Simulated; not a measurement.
# Surface and inner atoms of Os: density of states

A free-standing slab of Os with (001) faces, 6 atomic layers thick. Computed with PBEsol (a plane-wave cutoff of 420 eV and 18 × 18 × 1 k-points). Curves are smoothed (Gaussian, σ = 0.15 eV).

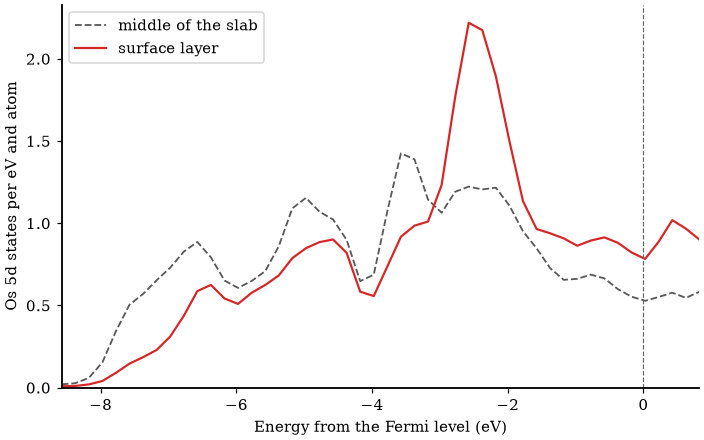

In the range drawn the filled Os 5d states of a surface atom lie at −3.16 eV on average, those of an atom in the middle of the slab at −3.83 eV. At the Fermi level the surface atom has 0.79 Os 5d states per eV, the inner one 0.53.

Spin–orbit coupling is left out; with Os it would split and shift some states. So thin a slab has no true bulk in its middle.

Run time: 6.9 s on 8 threads of Arm Neoverse V1, shared host (SCF, states at listed k-points and DOS, PBEsol, Os, 6 atoms, k-mesh 18×18×1, cutoff 420 eV).
